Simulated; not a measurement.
# HBr (triplet): inputs that go wrong

2 inputs are run for HBr (triplet) as typed; the log has to tell whether the result can be used and what must change.

Method: the settings change from run to run; program: unnamed code, Gaussian basis.

12 further runs of the same task are left out: 5 that didn't finish, 7 set aside as unsound or not needed.

### Step 1. What is computed

The geometry is a PBE0/def2-TZVP stationary point (not a proven minimum) of the parent state, kept for this charge and spin. No spin-orbit coupling is included. The filled d shell of Br may be among the frozen orbitals whatever the setting's name suggests; the logs give the count.

2 atoms, charge 0, spin multiplicity 3.

Atoms are counted from 1 here; the program's logs count them from 0.

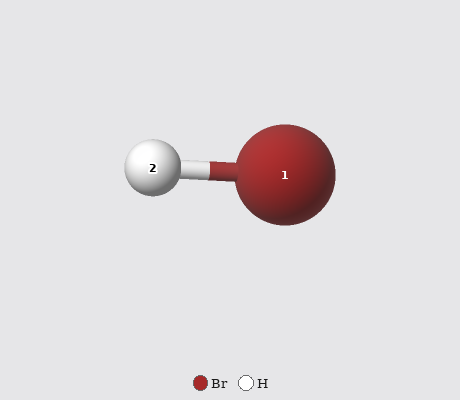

The structure; bromine red, hydrogen white; atoms are numbered from 1 in the order of the file.

### Step 2. Attempt 1

File in.yaml:

```yaml
crystal:
  periodic: [false, false, false]
  atoms:
    - {symbol: Br, position_ang: [0.000000, 0.000000, 0.000000]}
    - {symbol: H, position_ang: [0.000000, 0.000000, 1.420600]}
basis:
  gaussian: {orbitals: cc-pVDZ}
magnetization: {spin_polarized: false, initial_magnetization: 2}
correlation: {method: fic_mrcisd_q, electrons: all, active_space: {window: {electrons: 2, orbitals: 3}, states: [{multiplicity: 3, weights: [1, 0.5, 1, 1]}], root: 0}}
```

The run is started by

```
$ dft run in.yaml --threads 1 --pin off --events-out ev --progress --plain --max-ram 2393MiB
```

The program printed:

```text
Functional definition: HF
  name "HF"
  cite "Fock, Z. Phys. 61, 126 (1930) doi:10.1007/BF01340294"
  parent pbe
  exchange = exact_x
  correlation = 0
583 factors; integrals over basis functions are off by at most 1.8e-7 eV
mean field evaluation 1: about -70007.5293 eV, gradient 8.0e0 eV
mean field evaluation 2: about -70007.5648 eV, gradient 7.9e0 eV
mean field evaluation 4: about -70007.9142 eV, gradient 4.6e-1 eV
mean field evaluation 8: about -70007.9176 eV, gradient 3.9e-4 eV
mean field evaluation 16: about -70007.9175 eV, gradient 7.0e-2 eV
mean field -70007.91755619 eV, -2572.7435171191 hartree, gradient 2.6e-6 eV, S^2 2.000000; 2 other end points of the search recorded, 0 dependent functions left out
reference -70007.91755619 eV, -2572.7435171191 hartree; 19, 17 occupied and 13, 15 virtual orbitals, 583 factors
Error: 4 states are sought, and the space of determinants holds 3 states of this symmetry and spin
```

It took 1.1 s on 1 thread of Arm Neoverse V1, shared host.

**Diagnosis.** The run stopped with an error. It says: «4 states are sought, and the space of determinants holds 3 states of this symmetry and spin». Cure: ask for fewer states or enlarge the space.

### Step 3. Attempt 2

File in.yaml:

```yaml
crystal:
  periodic: [false, false, false]
  atoms:
    - {symbol: Br, position_ang: [0.000000, 0.000000, 0.000000]}
    - {symbol: H, position_ang: [0.000000, 0.000000, 1.420600]}
basis:
  gaussian: {orbitals: cc-pVDZ}
magnetization: {spin_polarized: false, initial_magnetization: 2}
correlation: {method: fic_mrcisd_q, electrons: valence, active_space: {window: {electrons: 6, orbitals: 6}}}
accuracy: high
frozen_core: true
```

Same command.

The program printed:

```text
Error: YAML parse error: error: line 11 column 1: unknown field `frozen_core`, expected one of crystal, accuracy, basis, kpoints, hamiltonian, magnetization, projection, total_charge, correlation, batch, efield, external_charges, scf, relax, neb, saddle, md, ramp, phonons, dielectric, real_time, elastic, magnetic_configurations, gw, evaluate, workflow, output, checkpoint, execution
  --> <input>:11:1
   |
 9 | correlation: {method: fic_mrcisd_q, electrons: valence, active_sp…
10 | accuracy: high
11 | frozen_core: true
   | ^ unknown field `frozen_core`, expected one of crystal, accuracy, basis, kpoints, hamiltonian, magnetization, projection, total_charge, correlation, batch, efield, external_charges, scf, relax, neb, saddle, md, ramp, phonons, dielectric, real_time, elastic, magnetic_configurations, gw, evaluate, workflow, output, checkpoint, execution
```

Run time: 0.03 s. Hardware: 1 thread of Arm Neoverse V1, shared host.

Diagnosis: The run was refused. The input holds a key that the program doesn't read here. Fix: remove it or spell it as the reference does.

### Step 4. Summary

```tsv
attempt	level	ended	cause	time
1	MRCISD+Q(2,3)/cc-pVDZ	stopped by an error	4 states are sought, and the space of determinants holds 3 states of this symmetry and spin	1.1 s
2	MRCISD+Q(6,6)/cc-pVDZ	refused	the input holds a key that the program doesn't read here	0.03 s
```

1 stopped by an error, 1 refused.
